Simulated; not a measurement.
## Geometry relaxation, with input and output: Al6As6H (part 1 of 3)

Al6As6H (defect cell, 13 atoms in the cell), computed with DFT PBE, scalar-relativistic, plane waves, PAW, spin-polarised.

The structure derives from a Materials Project entry. It belongs to a series of runs on one base structure; here: H interstitial, charge +0, atoms relaxed at the host's cell. Figures and captions count atoms from 1; the log counts them from 0 in places.

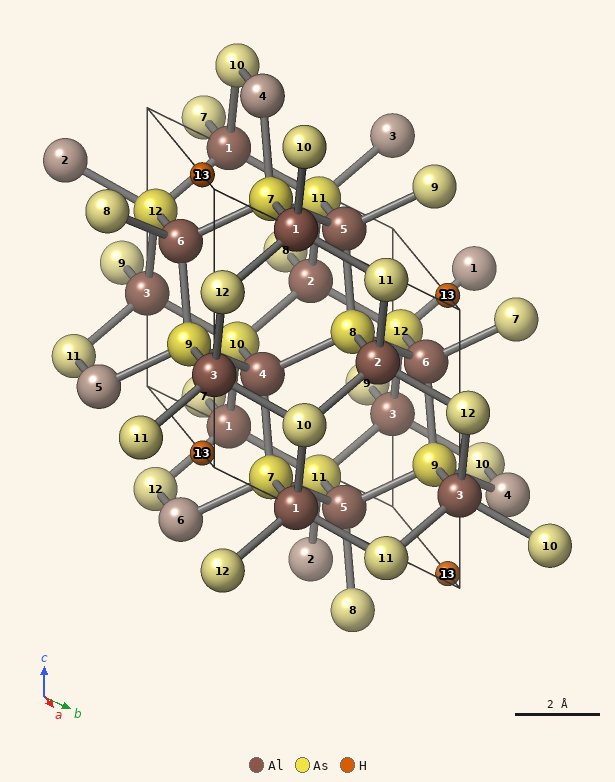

**Figure 1.** The structure as given in the input (ball-and-stick view of the cell of the calculation, seen slightly off an axis; neighbours outside the cell are drawn fainter; atoms are numbered from 1 in the order of the input).

### Input
```yaml
crystal:
  lattice:
    - [0.0, 0.0, -6.6411715134]
    - [0.0, 7.0003498325, 0.0]
    - [6.0624807904, -3.5001749163, 0.0]
  atoms:
    - { symbol: Al, position: [0.9993048796, 0.3333333333, 0.0], spin: 0.1 }
    - { symbol: Al, position: [0.9993048796, 0.6666666667, 0.6666666667], spin: 0.1 }
    - { symbol: Al, position: [0.9993048796, 0.0, 0.3333333333], spin: 0.1 }
    - { symbol: Al, position: [0.4993048796, 0.3333333333, 0.3333333333] }
    - { symbol: Al, position: [0.4993048796, 0.6666666667, 1.0] }
    - { symbol: Al, position: [0.4993048796, 0.0, 0.6666666667] }
    - { symbol: As, position: [0.6246951204, 0.3333333333, 0.0], spin: 0.1 }
    - { symbol: As, position: [0.6246951204, 0.6666666667, 0.6666666667], spin: 0.1 }
    - { symbol: As, position: [0.6246951204, 0.0, 0.3333333333], spin: 0.1 }
    - { symbol: As, position: [0.1246951204, 0.3333333333, 0.3333333333], spin: 0.1 }
    - { symbol: As, position: [0.1246951204, 0.6666666667, 1.0], spin: 0.1 }
    - { symbol: As, position: [0.1246951204, 0.0, 0.6666666667], spin: 0.1 }
    - { symbol: H, position: [0.8214285714, 0.0, 0.0], spin: 0.1 }
  host:
    lattice:
      - [4.0416538602, 0.0, 0.0]
      - [-2.0208269301, 3.5001749163, 0.0]
      - [0.0, 0.0, 6.6411715134]
    atoms:
      - { symbol: Al, position: [0.3333333333, 0.6666666667, 0.0006951204] }
      - { symbol: Al, position: [0.6666666667, 0.3333333333, 0.5006951204] }
      - { symbol: As, position: [0.3333333333, 0.6666666667, 0.3753048796] }
      - { symbol: As, position: [0.6666666667, 0.3333333333, 0.8753048796] }
basis:
  ecutwfc: 420
  xc_grid: 2
kpoints:
  mp_grid: { grid: [2, 3, 3], shift: [0.5, 0.0, 0.0] }
hamiltonian:
  xc: pbe
scf:
  occupations: { method: gaussian, width: 0.01 }
output:
  forces: true
  stress: false
  eigenvalues: true
  populations: true
  charged_corrections:
    defect_position: [0.82142857, 0.0, 0.0]
    epsilon: [[11.2462, 0.0, 0.0], [0.0, 11.2462, 0.0], [0.0, 0.0, 12.0316]]
  write_density: true
  write_potential: true
  elf: true
  volumetric_format: npy
magnetization:
  spin_polarized: true
relax:
  adjacent_minimum: "off"
  f_tol: 0.025
  max_steps: 45
```

Run as:
```bash
dft run input.yaml --threads 4 --pin off --max-ram 10240MiB --backend cpu --events-out ev --progress --plain --runs-dir out
```

### What the program printed
```
Engine: dft, x86_64-unknown-linux-gnu
Pseudopotentials: kind: paw
Pseudopotential: Al, paw, valence charge 3, recommended cutoff 420 eV (normal), Al.paw
Pseudopotential: As, paw, valence charge 15, recommended cutoff 420 eV (normal), As.paw
Pseudopotential: H, paw, valence charge 1, recommended cutoff 420 eV (normal), H.paw
Functional definition: PBE
  parameter kappa = 0.804
  parameter beta = 0.06672455060314922
  exchange = pbe_x(kappa = kappa, mu = beta*pi^2/3)
  correlation = pbe_c(beta = beta)
Crystal: 13 atoms, lattice volume = 281.848 Å³
Basis set: ecut = 420 eV, 5477 PW (Γ), exchange–correlation on 90×96×96 points (8 copies of the dense FFT grid, shifted against one another)
Bands: 68, of which v1, the nominal top of the filled ones, is band 55 counted from 1 (54 counted from 0)
Symmetry: 6 space group operations
Space group: P31m (ITA 157), of the structure as read, at distance tolerance 6.6e-5 Å
Magnetic group: BNS 157.53 (UNI 1283), of the structure as read, at distance tolerance 6.6e-5 Å
k-points: 4 of 18 (time reversal used)
Non-local potential: Al, projectors of the file, l = 0: 2, l = 1: 2, l = 2: 1
Non-local potential: As, projectors of the file, l = 0: 2, l = 1: 2, l = 2: 3, l = 3: 1
Non-local potential: H, projectors of the file, l = 0: 2, l = 1: 1
PAW form: soft (Blöchl's): semilocal exchange-correlation on the pseudo side does not see the compensation charge
PAW one-centre angular grid: Al, 110 points (default); XC on 64 Gauss nodes
PAW one-centre angular grid: As, 590 points (default); XC on 64 Gauss nodes
PAW one-centre angular grid: H, 110 points (default); XC on 64 Gauss nodes
Starting moments: Σ|m| = 1 μB on 10 of 13 sites
Initial wavefunctions: pseudopotential atomic-orbital guess
Functional: x = pbe(κ = 0.804, μ = 0.2195149727645171), c = pbe(β = 0.06672455060314922)
SCF iter   1: F=—  HF=-32382.417557 eV  |F-HF|=—  |Δ(HF+E_count)|=         —  Δρ=1.96e-2 (↑1.96e-2 ↓1.86e-2)  dr2=4.93e0  dr2_m=9.82e-2  M=0.556 μB ∫|m|=0.557 μB  β_m=0.30  ethr=3.10e-3  ⟨swp⟩=6.0  Hψ=2118  notcnv=0  defer=8
preconditioner: auto → Resta (q_TF=auto, 2.329 Å⁻¹)  ε∞=4.3  [insulator: Δε(μ)=0.181 eV  Ē_g=8.537 eV  σ=0.010 eV  W_gap=0.67  n_scr=70 (ndim 8)  ℏωp=15.5 eV  f_vac=0.000  D(μ)=35.32/eV (n_scr^D=526)  ε∞_Penn≈4.3]
spin=Collinear: Resta preconditioning applied to the charge; magnetization (m = ρ↑ − ρ↓) channel mixes plain (no charge-response kernel on spin).
SCF iter   2: F=—  HF=-32381.883882 eV  |F-HF|=—  |Δ(HF+E_count)|=   5.34e-1  Δρ=1.46e-2 (↑1.46e-2 ↓1.38e-2)  dr2=2.60e0  dr2_m=5.23e-2  M=0.556 μB ∫|m|=0.558 μB  β_m=0.30  ethr=3.10e-3  ⟨swp⟩=1.0  Hψ=632  notcnv=0  defer=26
SCF iter   3: F=—  HF=-32381.337974 eV  |F-HF|=—  |Δ(HF+E_count)|=   5.46e-1  Δρ=4.75e-3 (↑4.37e-3 ↓4.75e-3)  dr2=1.03e-1  dr2_m=2.68e-2  M=0.556 μB ∫|m|=0.559 μB  β_m=0.30  ethr=2.38e-3  ⟨swp⟩=2.0  Hψ=732  notcnv=0  defer=42
SCF iter   4: F=—  HF=-32381.346032 eV  |F-HF|=—  |Δ(HF+E_count)|=   8.06e-3  Δρ=3.10e-3 (↑2.49e-3 ↓3.10e-3)  dr2=2.36e-2  dr2_m=1.48e-2  M=0.556 μB ∫|m|=0.562 μB  β_m=0.30  ethr=9.48e-5  ⟨swp⟩=2.0  Hψ=954  notcnv=0  defer=56
SCF iter   5: F=—  HF=-32381.363535 eV  |F-HF|=—  |Δ(HF+E_count)|=   1.75e-2  Δρ=2.05e-3 (↑1.73e-3 ↓2.05e-3)  dr2=3.89e-3  dr2_m=8.40e-3  M=0.556 μB ∫|m|=0.565 μB  β_m=0.30  ethr=2.17e-5  ⟨swp⟩=2.0  Hψ=687  notcnv=0  defer=56
SCF iter   6: F=—  HF=-32381.370341 eV  |F-HF|=—  |Δ(HF+E_count)|=   6.81e-3  Δρ=2.16e-3 (↑2.16e-3 ↓2.14e-3)  dr2=1.07e-3  dr2_m=1.17e-2  M=0.689 μB ∫|m|=0.698 μB  β_m=0.30  ethr=3.57e-6  ⟨swp⟩=2.6  Hψ=1045  notcnv=0  defer=56
SCF iter   7: F=—  HF=-32381.381188 eV  |F-HF|=—  |Δ(HF+E_count)|=   1.08e-2  Δρ=2.33e-3 (↑2.20e-3 ↓2.33e-3)  dr2=1.27e-3  dr2_m=1.31e-2  M=0.778 μB ∫|m|=0.788 μB  β_m=0.30  ethr=9.82e-7  ⟨swp⟩=2.8  Hψ=758  notcnv=0  defer=56
SCF iter   8: F=—  HF=-32381.391154 eV  |F-HF|=—  |Δ(HF+E_count)|=   9.97e-3  Δρ=1.83e-3 (↑1.77e-3 ↓1.83e-3)  dr2=4.59e-4  dr2_m=8.34e-3  M=0.778 μB ∫|m|=0.792 μB  β_m=0.30  ethr=9.82e-7  ⟨swp⟩=3.4  Hψ=1027  notcnv=0  defer=56
SCF iter   9: F=—  HF=-32381.397867 eV  |F-HF|=—  |Δ(HF+E_count)|=   6.71e-3  Δρ=1.49e-3 (↑1.49e-3 ↓1.41e-3)  dr2=5.35e-5  dr2_m=5.42e-3  M=0.778 μB ∫|m|=0.796 μB  β_m=0.30  ethr=4.21e-7  ⟨swp⟩=3.2  Hψ=1067  notcnv=0  defer=56
SCF iter  10: F=—  HF=-32381.402278 eV  |F-HF|=—  |Δ(HF+E_count)|=   4.41e-3  Δρ=1.25e-3 (↑1.25e-3 ↓1.19e-3)  dr2=3.42e-5  dr2_m=3.86e-3  M=0.798 μB ∫|m|=0.818 μB  β_m=0.30  ethr=4.91e-8  ⟨swp⟩=3.0  Hψ=981  notcnv=0  defer=56
SCF iter  11: F=—  HF=-32381.405811 eV  |F-HF|=—  |Δ(HF+E_count)|=   3.53e-3  Δρ=1.68e-3 (↑1.68e-3 ↓1.07e-3)  dr2=2.35e-3  dr2_m=4.81e-3  M=0.919 μB ∫|m|=0.937 μB  β_m=1.00  ethr=3.14e-8  ⟨swp⟩=3.0  Hψ=865  notcnv=0  defer=56
SCF iter  12: F=—  HF=-32381.416117 eV  |F-HF|=—  |Δ(HF+E_count)|=   1.03e-2  Δρ=1.27e-3 (↑1.27e-3 ↓4.64e-4)  dr2=4.68e-3  dr2_m=1.66e-3  M=1.000 μB ∫|m|=1.023 μB  β_m=1.00  ethr=3.14e-8  ⟨swp⟩=4.5  Hψ=1224  notcnv=0  defer=56
SCF iter  13: F=—  HF=-32381.418113 eV  |F-HF|=—  |Δ(HF+E_count)|=   2.00e-3  Δρ=8.45e-4 (↑8.45e-4 ↓2.56e-4)  dr2=2.88e-3  dr2_m=4.83e-4  M=1.000 μB ∫|m|=1.028 μB  β_m=0.30  ethr=3.14e-8  ⟨swp⟩=3.6  Hψ=1125  notcnv=0  defer=56
SCF iter  14: F=—  HF=-32381.418667 eV  |F-HF|=—  |Δ(HF+E_count)|=   5.53e-4  Δρ=8.36e-4 (↑8.36e-4 ↓2.46e-4)  dr2=3.30e-3  dr2_m=4.07e-4  M=1.000 μB ∫|m|=1.029 μB  β_m=0.30  ethr=3.14e-8  ⟨swp⟩=2.5  Hψ=672  notcnv=0  defer=56
Mixer restart at iter 14: flushing history
spin-set hold released at iteration 14 (site moments contracting): the magnetisation degrees of freedom join the quasi-Newton model from the next iteration; the mixer history was flushed
SCF iter  15: F=—  HF=-32381.418342 eV  |F-HF|=—  |Δ(HF+E_count)|=   3.25e-4  Δρ=5.87e-4 (↑5.87e-4 ↓1.89e-4)  dr2=1.35e-3  dr2_m=2.48e-4  M=1.000 μB ∫|m|=1.029 μB  β_m=0.60  ethr=3.14e-8  ⟨swp⟩=3.8  Hψ=978  notcnv=0  defer=56
SCF iter  16: F=—  HF=-32381.418382 eV  |F-HF|=—  |Δ(HF+E_count)|=   4.06e-5  Δρ=1.12e-4 (↑8.75e-5 ↓1.12e-4)  dr2=3.76e-5  dr2_m=2.18e-5  M=1.000 μB ∫|m|=1.031 μB  β_m=0.80  ethr=3.14e-8  ⟨swp⟩=3.1  Hψ=1107  notcnv=0  defer=56
SCF iter  17: F=—  HF=-32381.418434 eV  |F-HF|=—  |Δ(HF+E_count)|=   5.16e-5  Δρ=3.46e-5 (↑2.88e-5 ↓3.46e-5)  dr2=7.24e-6  dr2_m=1.84e-6  M=1.000 μB ∫|m|=1.031 μB  β_m=0.74  ethr=1.43e-8  ⟨swp⟩=14.6  Hψ=4317  notcnv=0
SCF iter  18: F=—  HF=-32381.418434 eV  |F-HF|=—  |Δ(HF+E_count)|=   3.34e-7  Δρ=1.21e-5 (↑1.21e-5 ↓1.01e-5)  dr2=9.79e-7  dr2_m=1.80e-7  M=1.000 μB ∫|m|=1.032 μB  β_m=0.84  ethr=6.64e-9  ⟨swp⟩=10.8  Hψ=4391  notcnv=0
SCF iter  19: F=-32381.418435 eV  HF=-32381.418435 eV  |F-HF|=1.63e-8  |Δ(HF+E_count)|=   4.81e-7  Δρ=3.02e-6 (↑3.02e-6 ↓2.15e-6)  dr2=5.59e-8  dr2_m=1.40e-9  M=1.000 μB ∫|m|=1.032 μB  ethr=8.98e-10  ⟨swp⟩=9.9  Hψ=3235  notcnv=0
SCF 1 converged in 19 iterations: F = -32381.418435 eV  dr2 = 5.59e-8
  greatest PAW one-centre occupation: 0.999 electrons in one spin orbital (limit 2), on the As atom at site 8 (counted from 0), in its partial waves of l = 2
relax step   1: F+E_penalty+E_count = -32381.41843481 eV  Δ(F+E_penalty+E_count) = +0.000e0 eV  max|allowed force component| = 3.159e-1 eV/Å  Δτ_max = 0.0000 Å  (19 SCF iters, dr2 threshold 1.56e-5 eV, accepted)
Initial density: handed on by an earlier stage of this run
Starting moments: Σ|m| = 1 μB on 10 of 13 sites; this step starts from the density that it was given
Initial wavefunctions: those handed on with the density
iter 1 solved again at ethr=1.88e-5 eV; its pass at ethr=3.10e-3 eV (dr2=2.05e-2 eV) is discarded
SCF iter   1: F=—  HF=-32381.468579 eV  |F-HF|=—  |Δ(HF+E_count)|=         —  Δρ=3.20e-3 (↑3.20e-3 ↓2.01e-3)  dr2=2.04e-2  dr2_m=1.30e-2  M=1.000 μB ∫|m|=1.032 μB  β_m=0.30  ethr=1.88e-5  ⟨swp⟩=2.1  Hψ=1822  notcnv=0  defer=57
preconditioner: auto → Kerker (q_TF=auto, 2.329 Å⁻¹)  [metal: Δε(μ)=0.000 eV  Ē_g=8.322 eV  σ=0.010 eV  W_gap=0.00  n_scr=70 (ndim 8)  ℏωp=15.5 eV  f_vac=0.019  D(μ)=12.54/eV (n_scr^D=106)]
spin=Collinear: Kerker preconditioning applied to the charge; magnetization (m = ρ↑ − ρ↓) channel mixes plain (no charge-response kernel on spin).
SCF iter   2: F=—  HF=-32381.485676 eV  |F-HF|=—  |Δ(HF+E_count)|=   1.71e-2  Δρ=2.41e-3 (↑2.41e-3 ↓1.50e-3)  dr2=1.31e-2  dr2_m=7.11e-3  M=1.000 μB ∫|m|=1.032 μB  β_m=0.65  ethr=1.87e-5  ⟨swp⟩=2.4  Hψ=626  notcnv=0  defer=57
SCF iter   3: F=—  HF=-32381.506760 eV  |F-HF|=—  |Δ(HF+E_count)|=   2.11e-2  Δρ=2.10e-4 (↑2.10e-4 ↓1.84e-4)  dr2=5.36e-4  dr2_m=4.01e-5  M=1.000 μB ∫|m|=1.031 μB  β_m=0.80  ethr=1.20e-5  ⟨swp⟩=3.0  Hψ=758  notcnv=0  defer=57
SCF iter   4: F=—  HF=-32381.506939 eV  |F-HF|=—  |Δ(HF+E_count)|=   1.79e-4  Δρ=7.77e-5 (↑7.33e-5 ↓7.77e-5)  dr2=1.29e-4  dr2_m=5.48e-6  M=1.000 μB ∫|m|=1.030 μB  β_m=0.90  ethr=4.92e-7  ⟨swp⟩=2.0  Hψ=642  notcnv=0  defer=57
SCF iter   5: F=—  HF=-32381.506962 eV  |F-HF|=—  |Δ(HF+E_count)|=   2.27e-5  Δρ=2.59e-5 (↑2.46e-5 ↓2.59e-5)  dr2=2.05e-5  dr2_m=2.12e-7  M=1.000 μB ∫|m|=1.030 μB  β_m=0.81  ethr=1.19e-7  ⟨swp⟩=2.0  Hψ=945  notcnv=0  defer=57
SCF iter   6: F=—  HF=-32381.506958 eV  |F-HF|=—  |Δ(HF+E_count)|=   4.11e-6  Δρ=1.71e-5 (↑1.71e-5 ↓1.48e-5)  dr2=9.08e-6  dr2_m=1.37e-7  M=1.000 μB ∫|m|=1.030 μB  β_m=0.90  ethr=5.72e-9  ⟨swp⟩=15.1  Hψ=4820  notcnv=0
iter 7 did not close the SCF: its close was put off until two iterations running show no level that it waits for move by more than its bar (scf_convergence_deferred on its scf_iter line)
SCF iter   7: F=-32381.506958 eV  HF=-32381.506958 eV  |F-HF|=2.89e-7  |Δ(HF+E_count)|=   8.90e-7  Δρ=5.73e-6 (↑4.70e-6 ↓5.73e-6)  dr2=1.07e-6  dr2_m=1.16e-8  M=1.000 μB ∫|m|=1.030 μB  β_m=0.95  ethr=5.72e-9  ⟨swp⟩=10.2  Hψ=3705  notcnv=0
SCF iter   8: F=-32381.506959 eV  HF=-32381.506959 eV  |F-HF|=4.52e-9  |Δ(HF+E_count)|=   1.35e-7  Δρ=1.82e-6 (↑1.48e-6 ↓1.82e-6)  dr2=9.10e-8  dr2_m=1.08e-9  M=1.000 μB ∫|m|=1.030 μB  ethr=9.77e-10  ⟨swp⟩=6.9  Hψ=2926  notcnv=0
SCF 2 converged in 8 iterations: F = -32381.506959 eV  dr2 = 9.10e-8
[... from here on the iterations of each SCF are left out, up to the last one ...]
```

The PBE relaxation behind this (13 atoms in its input) took 86 s (wall time) on 4 threads of Intel Xeon at 2.5 GHz (Skylake/Cascade Lake), with a peak memory of 0.79 GiB. The machine was shared, so the time is rough. The program was a development build.
